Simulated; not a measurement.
# BC2 (quartet): PBE, r2SCAN, PBE0, B3LYP, wB97M-V, B2PLYP over vertical spin and charge gaps, cc-pVTZ

How well do these functionals follow the top wave-function level for BC2 (quartet) over vertical spin and charge gaps?

Program: an electronic-structure code, Gaussian basis. Level of theory: cc-pVTZ, all electrons in the functionals, frozen cores in the correlation of double hybrids and RPA. These are calculated values, not measurements.

To be run: PBE, r2SCAN, PBE0, B3LYP, wB97M-V, B2PLYP, at charge 0, quartet; charge 0, doublet; charge 0, sextet; charge 1, triplet; charge 1, quintet.

5 further runs of the same task are left out: 5 set aside as unsound or not needed. Runs told in other sessions of the task aren't counted.

## 1. The geometry

The geometry is a PBE0/def2-TZVP stationary point (not a proven minimum).

3 atoms, charge 0, spin multiplicity 4.

Atoms are counted from 1 here; the program's logs count them from 0.

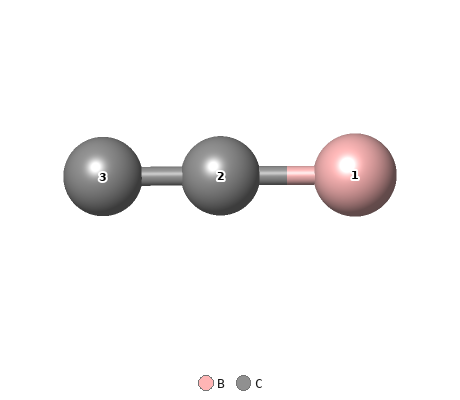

The geometry (boron pink, carbon grey); atoms are numbered from 1 in the order of the file.

No dispersion term is added; wB97M-V holds VV10 nonlocal correlation. B3LYP takes the VWN-RPA correlation.

The geometry shown and the zero of energy belong to the point charge 0, quartet. The yardstick, UCCSD(T), and other wave-function levels (R restricted, U unrestricted, valence and pair active spaces) come from earlier runs.

## 2. PBE, charge 0, quartet

in.yaml reads:

```yaml
crystal:
  periodic: [false, false, false]
  atoms:
    - {symbol: B, position_ang: [0.000000, 0.000000, -1.356900]}
    - {symbol: C, position_ang: [0.000000, 0.000000, 0.059500]}
    - {symbol: C, position_ang: [0.000000, 0.000000, 1.297400]}
basis:
  gaussian: {orbitals: cc-pVTZ}
magnetization: {spin_polarized: true, initial_magnetization: 3}
hamiltonian: {xc: {name: PBE}}
output: {orbitals: {seedname: orbitals}}
```

On the command line:

```console
$ dft run in.yaml --threads 2 --pin off --events-out ev --progress --plain --max-ram 16896MiB --backend cuda --devices 0, --max-vram 18GiB
```

Output, cut to the lines that bear on the results:

```text
Functional definition: PBE
  name "PBE"
  cite "Perdew, Burke & Ernzerhof, Phys. Rev. Lett. 77, 3865 (1996) doi:10.1103/PhysRevLett.77.3865"
  parent pbe
[...]
540 factors; their error is unknown
[...]
mean field -2737.66046440 eV, -100.6071664139 hartree, gradient 1.5e-5 eV, S^2 3.779966; 9 other end points of the search recorded, 0 dependent functions left out
reference -2737.66049779 eV, -100.6071676407 hartree; 10, 7 occupied and 80, 83 virtual orbitals, 540 factors
Total energy: -2737.66049779 eV, -100.6071676407 hartree
```

It took 9.5 s on 1 × H100 (card shared with other runs) with 2 threads of AMD EPYC 7R13, shared host; peak host memory 0.79 GiB.

From the report: ⟨S²⟩ of the determinant 3.780 (pure quartet: 3.75).

## 3. PBE, charge 0, doublet

Edit in.yaml of step 2 so:

```diff
@@ -8,3 +8,3 @@
   gaussian: {orbitals: cc-pVTZ}
-magnetization: {spin_polarized: true, initial_magnetization: 3}
+magnetization: {spin_polarized: true, initial_magnetization: 1}
 hamiltonian: {xc: {name: PBE}}
```

The command is unchanged.

Output, cut to the lines that bear on the results:

```text
Functional definition: PBE
  name "PBE"
  cite "Perdew, Burke & Ernzerhof, Phys. Rev. Lett. 77, 3865 (1996) doi:10.1103/PhysRevLett.77.3865"
  parent pbe
[...]
540 factors; their error is unknown
[...]
mean field -2739.95819393 eV, -100.6916064166 hartree, gradient 4.1e-5 eV, S^2 0.767197; 3 other end points of the search recorded, 0 dependent functions left out
reference -2739.95822549 eV, -100.6916075764 hartree; 9, 8 occupied and 81, 82 virtual orbitals, 540 factors
Total energy: -2739.95822549 eV, -100.6916075764 hartree
```

It took 2.5 s on 1 × H100 (card shared with other runs) with 2 threads of AMD EPYC 7R13, shared host; peak host memory 0.78 GiB.

From the report: ⟨S²⟩ of the determinant 0.767 (pure doublet: 0.75).

From charge 0, quartet: -2.298 eV.

## 4. PBE, charge 0, sextet

Edit in.yaml of step 3 so:

```diff
@@ -8,3 +8,3 @@
   gaussian: {orbitals: cc-pVTZ}
-magnetization: {spin_polarized: true, initial_magnetization: 1}
+magnetization: {spin_polarized: true, initial_magnetization: 5}
 hamiltonian: {xc: {name: PBE}}
```

Same command.

Output, cut to the lines that bear on the results:

```text
Functional definition: PBE
  name "PBE"
  cite "Perdew, Burke & Ernzerhof, Phys. Rev. Lett. 77, 3865 (1996) doi:10.1103/PhysRevLett.77.3865"
  parent pbe
[...]
540 factors; their error is unknown
[...]
mean field -2734.56879570 eV, -100.4935496846 hartree, gradient 4.3e-5 eV, S^2 8.765273; 7 other end points of the search recorded, 0 dependent functions left out
reference -2734.56883150 eV, -100.4935510002 hartree; 11, 6 occupied and 79, 84 virtual orbitals, 540 factors
Total energy: -2734.56883150 eV, -100.4935510002 hartree
```

It took 2.1 s on 1 × H100 (card shared with other runs) with 2 threads of AMD EPYC 7R13, shared host; peak host memory 0.79 GiB.

From the report: ⟨S²⟩ of the determinant 8.765 (pure sextet: 8.75).

From charge 0, quartet: +3.092 eV.

## 5. PBE, charge 1, triplet

Edit in.yaml of step 4 so:

```diff
@@ -8,3 +8,4 @@
   gaussian: {orbitals: cc-pVTZ}
-magnetization: {spin_polarized: true, initial_magnetization: 5}
+total_charge: 1
+magnetization: {spin_polarized: true, initial_magnetization: 2}
 hamiltonian: {xc: {name: PBE}}
```

Launched as before.

Output, cut to the lines that bear on the results:

```text
Functional definition: PBE
  name "PBE"
  cite "Perdew, Burke & Ernzerhof, Phys. Rev. Lett. 77, 3865 (1996) doi:10.1103/PhysRevLett.77.3865"
  parent pbe
[...]
540 factors; their error is unknown
[...]
mean field -2729.39717641 eV, -100.3034961811 hartree, gradient 2.7e-5 eV, S^2 2.019925; 6 other end points of the search recorded, 0 dependent functions left out
reference -2729.39720745 eV, -100.3034973219 hartree; 9, 7 occupied and 81, 83 virtual orbitals, 540 factors
Total energy: -2729.39720745 eV, -100.3034973219 hartree
```

It took 2.6 s on 1 × H100 (card shared with other runs) with 2 threads of AMD EPYC 7R13, shared host; peak host memory 0.79 GiB.

From the report: ⟨S²⟩ of the determinant 2.020 (pure triplet: 2.00).

From charge 0, quartet: +8.263 eV.

## 6. PBE, charge 1, quintet

Edit in.yaml of step 5 so:

```diff
@@ -9,3 +9,3 @@
 total_charge: 1
-magnetization: {spin_polarized: true, initial_magnetization: 2}
+magnetization: {spin_polarized: true, initial_magnetization: 4}
 hamiltonian: {xc: {name: PBE}}
```

Launched as before.

Output, cut to the lines that bear on the results:

```text
Functional definition: PBE
  name "PBE"
  cite "Perdew, Burke & Ernzerhof, Phys. Rev. Lett. 77, 3865 (1996) doi:10.1103/PhysRevLett.77.3865"
  parent pbe
[...]
540 factors; their error is unknown
[...]
mean field -2726.35969168 eV, -100.1918706763 hartree, gradient 2.8e-5 eV, S^2 6.013794; 9 other end points of the search recorded, 0 dependent functions left out
reference -2726.35972557 eV, -100.1918719216 hartree; 10, 6 occupied and 80, 84 virtual orbitals, 540 factors
Total energy: -2726.35972557 eV, -100.1918719216 hartree
```

It took 2.8 s on 1 × H100 (card shared with other runs) with 2 threads of AMD EPYC 7R13, shared host; peak host memory 0.79 GiB.

From the report: ⟨S²⟩ of the determinant 6.014 (pure quintet: 6.00).

From charge 0, quartet: +11.301 eV.

## 7. r2SCAN, charge 0, quartet

Edit in.yaml of step 6 so:

```diff
@@ -8,5 +8,3 @@
   gaussian: {orbitals: cc-pVTZ}
-total_charge: 1
-magnetization: {spin_polarized: true, initial_magnetization: 4}
-hamiltonian: {xc: {name: PBE}}
-output: {orbitals: {seedname: orbitals}}
+magnetization: {spin_polarized: true, initial_magnetization: 3}
+hamiltonian: {xc: {name: r2SCAN}}
```

Same command.

Output, cut to the lines that bear on the results:

```text
Functional definition: r2SCAN
  name "r2SCAN"
  cite "Furness, Kaplan, Ning, Perdew & Sun, J. Phys. Chem. Lett. 11, 8208 (2020) doi:10.1021/acs.jpclett.0c02405"
  cite "Furness, Kaplan, Ning, Perdew & Sun, J. Phys. Chem. Lett. 11, 9248 (2020) doi:10.1021/acs.jpclett.0c03077"
  parent r2scan
[...]
540 factors; their error is unknown
[...]
mean field -2740.10036633 eV, -100.6968311560 hartree, gradient 6.5e-5 eV, S^2 3.821783; 2 other end points of the search recorded, 0 dependent functions left out
reference -2740.10037690 eV, -100.6968315443 hartree; 10, 7 occupied and 80, 83 virtual orbitals, 540 factors
Total energy: -2740.10037690 eV, -100.6968315443 hartree
```

Run time: 4.4 s. Hardware: 1 × H100 (card shared with other runs) with 2 threads of AMD EPYC 7R13, shared host; peak host memory 0.8 GiB.

From the report: ⟨S²⟩ of the determinant 3.822 (pure quartet: 3.75).

## 8. r2SCAN, charge 0, doublet

Edit in.yaml of step 7 so:

```diff
@@ -8,3 +8,3 @@
   gaussian: {orbitals: cc-pVTZ}
-magnetization: {spin_polarized: true, initial_magnetization: 3}
+magnetization: {spin_polarized: true, initial_magnetization: 1}
 hamiltonian: {xc: {name: r2SCAN}}
```

Same command.

Output, cut to the lines that bear on the results:

```text
Functional definition: r2SCAN
  name "r2SCAN"
  cite "Furness, Kaplan, Ning, Perdew & Sun, J. Phys. Chem. Lett. 11, 8208 (2020) doi:10.1021/acs.jpclett.0c02405"
  cite "Furness, Kaplan, Ning, Perdew & Sun, J. Phys. Chem. Lett. 11, 9248 (2020) doi:10.1021/acs.jpclett.0c03077"
  parent r2scan
[...]
540 factors; their error is unknown
[...]
mean field -2742.05714901 eV, -100.7687415928 hartree, gradient 4.7e-5 eV, S^2 0.794075; 1 other end points of the search recorded, 0 dependent functions left out
reference -2742.05715934 eV, -100.7687419727 hartree; 9, 8 occupied and 81, 82 virtual orbitals, 540 factors
Total energy: -2742.05715934 eV, -100.7687419727 hartree
```

Wall time 1.7 s (1 × H100 (card shared with other runs) with 2 threads of AMD EPYC 7R13, shared host); peak host memory 0.8 GiB.

From the report: ⟨S²⟩ of the determinant 0.794 (pure doublet: 0.75).

From charge 0, quartet: -1.957 eV.

## 9. r2SCAN, charge 0, sextet

Edit in.yaml of step 8 so:

```diff
@@ -8,3 +8,4 @@
   gaussian: {orbitals: cc-pVTZ}
-magnetization: {spin_polarized: true, initial_magnetization: 1}
+magnetization: {spin_polarized: true, initial_magnetization: 5}
 hamiltonian: {xc: {name: r2SCAN}}
+output: {forces: true}
```

The command is unchanged.

Output:

```text
Functional definition: r2SCAN
  name "r2SCAN"
  cite "Furness, Kaplan, Ning, Perdew & Sun, J. Phys. Chem. Lett. 11, 8208 (2020) doi:10.1021/acs.jpclett.0c02405"
  cite "Furness, Kaplan, Ning, Perdew & Sun, J. Phys. Chem. Lett. 11, 9248 (2020) doi:10.1021/acs.jpclett.0c03077"
  parent r2scan
  parameter k0 = 0.174
  parameter k1 = 0.065
  parameter a1 = 4.9479
  exchange = r2scan_x(k0 = k0, k1 = k1, a1 = a1)
  correlation = r2scan_c
540 factors; their error is unknown
mean field evaluation 1: about -2733.2230 eV, gradient 2.8e1 eV
mean field evaluation 2: about -2729.0135 eV, gradient 3.7e1 eV
mean field evaluation 4: about -2737.2345 eV, gradient 3.3e0 eV
mean field evaluation 8: about -2737.3077 eV, gradient 1.2e-1 eV
mean field evaluation 16: about -2736.9867 eV, gradient 6.8e0 eV
mean field -2737.30780823 eV, -100.5942065386 hartree, gradient 3.7e-5 eV, S^2 8.783656; 1 other end points of the search recorded, 0 dependent functions left out
the calculation of the forces begins
reference -2737.30781885 eV, -100.5942069288 hartree; 11, 6 occupied and 79, 84 virtual orbitals, 540 factors
Total energy: -2737.30781885 eV, -100.5942069288 hartree
Atom 0 at     0.000000     0.000000    -1.356900 Å, force     0.000000     0.000000    -0.257177 eV/Å
Atom 1 at     0.000000     0.000000     0.059500 Å, force    -0.000000    -0.000000    -7.661939 eV/Å
Atom 2 at     0.000000     0.000000     1.297400 Å, force     0.000000    -0.000000     7.919116 eV/Å
Dipole moment:     0.000000    -0.000000     0.289595 e Å
```

Run time: 3.4 s. Hardware: 1 × H100 (card shared with other runs) with 2 threads of AMD EPYC 7R13, shared host; peak host memory 0.8 GiB.

From the report: ⟨S²⟩ of the determinant 8.784 (pure sextet: 8.75).

From charge 0, quartet: +2.793 eV.

## 10. r2SCAN, charge 1, triplet

Edit in.yaml of step 9 so:

```diff
@@ -8,3 +8,4 @@
   gaussian: {orbitals: cc-pVTZ}
-magnetization: {spin_polarized: true, initial_magnetization: 5}
+total_charge: 1
+magnetization: {spin_polarized: true, initial_magnetization: 2}
 hamiltonian: {xc: {name: r2SCAN}}
```

Launched as before.

Output:

```text
Functional definition: r2SCAN
  name "r2SCAN"
  cite "Furness, Kaplan, Ning, Perdew & Sun, J. Phys. Chem. Lett. 11, 8208 (2020) doi:10.1021/acs.jpclett.0c02405"
  cite "Furness, Kaplan, Ning, Perdew & Sun, J. Phys. Chem. Lett. 11, 9248 (2020) doi:10.1021/acs.jpclett.0c03077"
  parent r2scan
  parameter k0 = 0.174
  parameter k1 = 0.065
  parameter a1 = 4.9479
  exchange = r2scan_x(k0 = k0, k1 = k1, a1 = a1)
  correlation = r2scan_c
540 factors; their error is unknown
mean field evaluation 1: about -2708.3664 eV, gradient 6.0e1 eV
mean field evaluation 2: about -2552.2410 eV, gradient 1.4e2 eV
mean field evaluation 4: about -2718.3430 eV, gradient 4.2e1 eV
mean field evaluation 8: about -2731.6725 eV, gradient 1.7e-1 eV
mean field evaluation 16: about -2731.6658 eV, gradient 1.1e-3 eV
mean field evaluation 32: about -2728.2406 eV, gradient 1.1e-3 eV
mean field -2731.66584499 eV, -100.3868682137 hartree, gradient 1.9e-5 eV, S^2 2.056115; 2 other end points of the search recorded, 0 dependent functions left out
the calculation of the forces begins
reference -2731.66585590 eV, -100.3868686148 hartree; 9, 7 occupied and 81, 83 virtual orbitals, 540 factors
Total energy: -2731.66585590 eV, -100.3868686148 hartree
Atom 0 at     0.000000     0.000000    -1.356900 Å, force    -0.000000     0.000000    -0.026593 eV/Å
Atom 1 at     0.000000     0.000000     0.059500 Å, force    -0.000000    -0.000000     1.243248 eV/Å
Atom 2 at     0.000000     0.000000     1.297400 Å, force     0.000000     0.000000    -1.216656 eV/Å
Dipole moment:    -0.000000     0.000000    -0.372065 e Å
```

It took 2.5 s on 1 × H100 (card shared with other runs) with 2 threads of AMD EPYC 7R13, shared host; peak host memory 0.8 GiB.

From the report: ⟨S²⟩ of the determinant 2.056 (pure triplet: 2.00).

From charge 0, quartet: +8.435 eV.

## 11. r2SCAN, charge 1, quintet

Edit in.yaml of step 10 so:

```diff
@@ -9,4 +9,3 @@
 total_charge: 1
-magnetization: {spin_polarized: true, initial_magnetization: 2}
+magnetization: {spin_polarized: true, initial_magnetization: 4}
 hamiltonian: {xc: {name: r2SCAN}}
-output: {forces: true}
```

Same command.

Output, cut to the lines that bear on the results:

```text
Functional definition: r2SCAN
  name "r2SCAN"
  cite "Furness, Kaplan, Ning, Perdew & Sun, J. Phys. Chem. Lett. 11, 8208 (2020) doi:10.1021/acs.jpclett.0c02405"
  cite "Furness, Kaplan, Ning, Perdew & Sun, J. Phys. Chem. Lett. 11, 9248 (2020) doi:10.1021/acs.jpclett.0c03077"
  parent r2scan
[...]
540 factors; their error is unknown
[...]
mean field -2729.03429525 eV, -100.2901605444 hartree, gradient 3.1e-5 eV, S^2 6.033076; 6 other end points of the search recorded, 0 dependent functions left out
reference -2729.03430707 eV, -100.2901609791 hartree; 10, 6 occupied and 80, 84 virtual orbitals, 540 factors
Total energy: -2729.03430707 eV, -100.2901609791 hartree
```

Wall time 6.5 s (1 × H100 (card shared with other runs) with 2 threads of AMD EPYC 7R13, shared host); peak host memory 0.81 GiB.

From the report: ⟨S²⟩ of the determinant 6.033 (pure quintet: 6.00).

From charge 0, quartet: +11.066 eV.

## 12. PBE0, charge 0, quartet

Edit in.yaml of step 11 so:

```diff
@@ -8,4 +8,4 @@
   gaussian: {orbitals: cc-pVTZ}
-total_charge: 1
-magnetization: {spin_polarized: true, initial_magnetization: 4}
-hamiltonian: {xc: {name: r2SCAN}}
+magnetization: {spin_polarized: true, initial_magnetization: 3}
+hamiltonian: {xc: {name: PBE0}}
+output: {orbitals: {seedname: orbitals}}
```

Same command.

Output, cut to the lines that bear on the results:

```text
Functional definition: PBE0
  name "PBE0"
  cite "Adamo & Barone, J. Chem. Phys. 110, 6158 (1999) doi:10.1063/1.478522"
  cite "Perdew, Burke & Ernzerhof, Phys. Rev. Lett. 77, 3865 (1996) doi:10.1103/PhysRevLett.77.3865"
  parent pbe
[...]
558 factors; their error is unknown
[...]
mean field -2737.85936611 eV, -100.6144759168 hartree, gradient 8.6e-6 eV, S^2 3.809210; 2 other end points of the search recorded, 0 dependent functions left out
reference -2737.85939111 eV, -100.6144768355 hartree; 10, 7 occupied and 80, 83 virtual orbitals, 558 factors
Total energy: -2737.85939111 eV, -100.6144768355 hartree
```

It took 4.5 s on 1 × H100 (card shared with other runs) with 2 threads of AMD EPYC 7R13, shared host; peak host memory 0.8 GiB.

From the report: ⟨S²⟩ of the determinant 3.809 (pure quartet: 3.75).

## 13. PBE0, charge 0, doublet

Edit in.yaml of step 12 so:

```diff
@@ -8,3 +8,3 @@
   gaussian: {orbitals: cc-pVTZ}
-magnetization: {spin_polarized: true, initial_magnetization: 3}
+magnetization: {spin_polarized: true, initial_magnetization: 1}
 hamiltonian: {xc: {name: PBE0}}
```

Same command.

Output, cut to the lines that bear on the results:

```text
Functional definition: PBE0
  name "PBE0"
  cite "Adamo & Barone, J. Chem. Phys. 110, 6158 (1999) doi:10.1063/1.478522"
  cite "Perdew, Burke & Ernzerhof, Phys. Rev. Lett. 77, 3865 (1996) doi:10.1103/PhysRevLett.77.3865"
  parent pbe
[...]
558 factors; their error is unknown
[...]
mean field -2739.96159950 eV, -100.6917315689 hartree, gradient 7.3e-5 eV, S^2 0.788253; 0 other end points of the search recorded, 0 dependent functions left out
reference -2739.96162356 eV, -100.6917324530 hartree; 9, 8 occupied and 81, 82 virtual orbitals, 558 factors
Total energy: -2739.96162356 eV, -100.6917324530 hartree
```

It took 2 s on 1 × H100 (card shared with other runs) with 2 threads of AMD EPYC 7R13, shared host; peak host memory 0.8 GiB.

From the report: ⟨S²⟩ of the determinant 0.788 (pure doublet: 0.75).

From charge 0, quartet: -2.102 eV.

## 14. PBE0, charge 0, sextet

Edit in.yaml of step 13 so:

```diff
@@ -8,4 +8,4 @@
   gaussian: {orbitals: cc-pVTZ}
-magnetization: {spin_polarized: true, initial_magnetization: 1}
+magnetization: {spin_polarized: true, initial_magnetization: 5}
 hamiltonian: {xc: {name: PBE0}}
-output: {orbitals: {seedname: orbitals}}
+output: {forces: true, orbitals: {seedname: orbitals}}
```

Launched as before.

Output, cut to the lines that bear on the results:

```text
Functional definition: PBE0
  name "PBE0"
  cite "Adamo & Barone, J. Chem. Phys. 110, 6158 (1999) doi:10.1063/1.478522"
  cite "Perdew, Burke & Ernzerhof, Phys. Rev. Lett. 77, 3865 (1996) doi:10.1103/PhysRevLett.77.3865"
  parent pbe
[...]
558 factors; their error is unknown
[...]
mean field -2734.95395637 eV, -100.5077040781 hartree, gradient 2.1e-5 eV, S^2 8.778737; 0 other end points of the search recorded, 0 dependent functions left out
[...]
reference -2734.95398347 eV, -100.5077050740 hartree; 11, 6 occupied and 79, 84 virtual orbitals, 558 factors
Total energy: -2734.95398347 eV, -100.5077050740 hartree
Atom 0 at     0.000000     0.000000    -1.356900 Å, force    -0.000000    -0.000000    -0.020679 eV/Å
Atom 1 at     0.000000     0.000000     0.059500 Å, force     0.000000     0.000000    -7.637484 eV/Å
Atom 2 at     0.000000     0.000000     1.297400 Å, force    -0.000000     0.000000     7.658163 eV/Å
Dipole moment:     0.000000    -0.000000     0.275508 e Å
```

Run time: 3.8 s. Hardware: 1 × H100 (card shared with other runs) with 2 threads of AMD EPYC 7R13, shared host; peak host memory 0.81 GiB.

From the report: ⟨S²⟩ of the determinant 8.779 (pure sextet: 8.75).

From charge 0, quartet: +2.905 eV.

Orbitals, density, ELF and potential are computed afterwards from the orbital file.

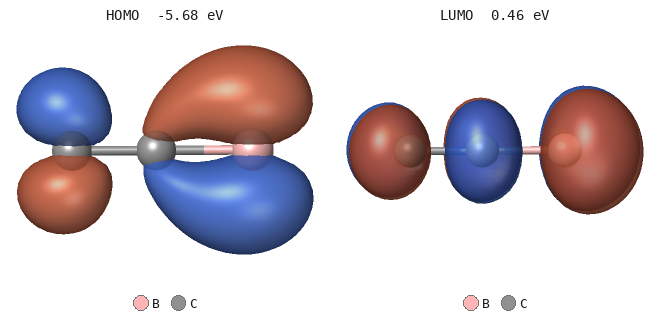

Frontier orbitals at PBE0/cc-pVTZ (alpha spin); each surface holds 70 % of the orbital's density, blue and red mark the sign.

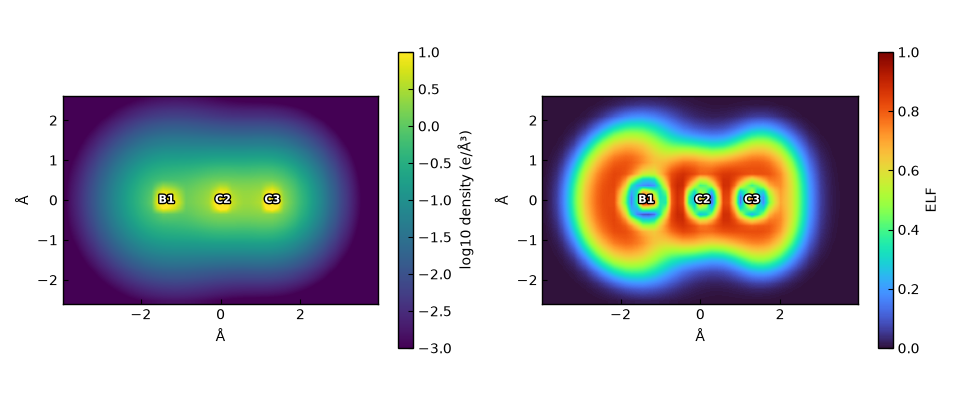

Density (left) and ELF (right) in a plane through or near 3 of the atoms.

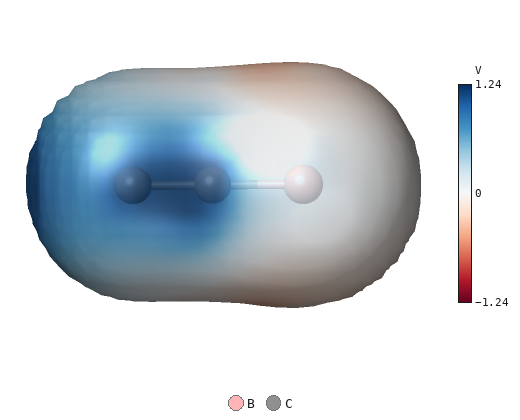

Electrostatic potential on the surface of density 0.002 e/bohr³; red is low, blue high. It runs from -0.39 V near B1 to 1.24 V near C2.

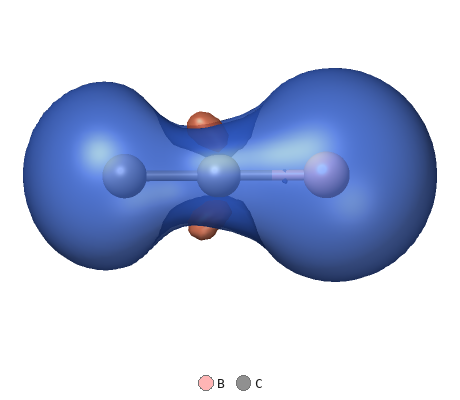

Spin density at ±0.05 e/Å³ (alpha excess blue, beta excess red).

## 15. PBE0, charge 1, triplet

Edit in.yaml of step 14 so:

```diff
@@ -8,3 +8,4 @@
   gaussian: {orbitals: cc-pVTZ}
-magnetization: {spin_polarized: true, initial_magnetization: 5}
+total_charge: 1
+magnetization: {spin_polarized: true, initial_magnetization: 2}
 hamiltonian: {xc: {name: PBE0}}
```

Launched as before.

Output, cut to the lines that bear on the results:

```text
Functional definition: PBE0
  name "PBE0"
  cite "Adamo & Barone, J. Chem. Phys. 110, 6158 (1999) doi:10.1063/1.478522"
  cite "Perdew, Burke & Ernzerhof, Phys. Rev. Lett. 77, 3865 (1996) doi:10.1103/PhysRevLett.77.3865"
  parent pbe
[...]
558 factors; their error is unknown
[...]
mean field -2729.48562397 eV, -100.3067465690 hartree, gradient 2.2e-5 eV, S^2 2.044754; 1 other end points of the search recorded, 0 dependent functions left out
[...]
reference -2729.48564753 eV, -100.3067474351 hartree; 9, 7 occupied and 81, 83 virtual orbitals, 558 factors
Total energy: -2729.48564753 eV, -100.3067474351 hartree
Atom 0 at     0.000000     0.000000    -1.356900 Å, force    -0.000000     0.000000    -0.061068 eV/Å
Atom 1 at     0.000000     0.000000     0.059500 Å, force    -0.000000    -0.000000     1.655638 eV/Å
Atom 2 at     0.000000     0.000000     1.297400 Å, force     0.000000     0.000000    -1.594570 eV/Å
Dipole moment:    -0.000000     0.000000    -0.390534 e Å
```

It took 3.5 s on 1 × H100 (card shared with other runs) with 2 threads of AMD EPYC 7R13, shared host; peak host memory 0.81 GiB.

From the report: ⟨S²⟩ of the determinant 2.045 (pure triplet: 2.00).

From charge 0, quartet: +8.374 eV.

(Continued in part 2 of 3.)
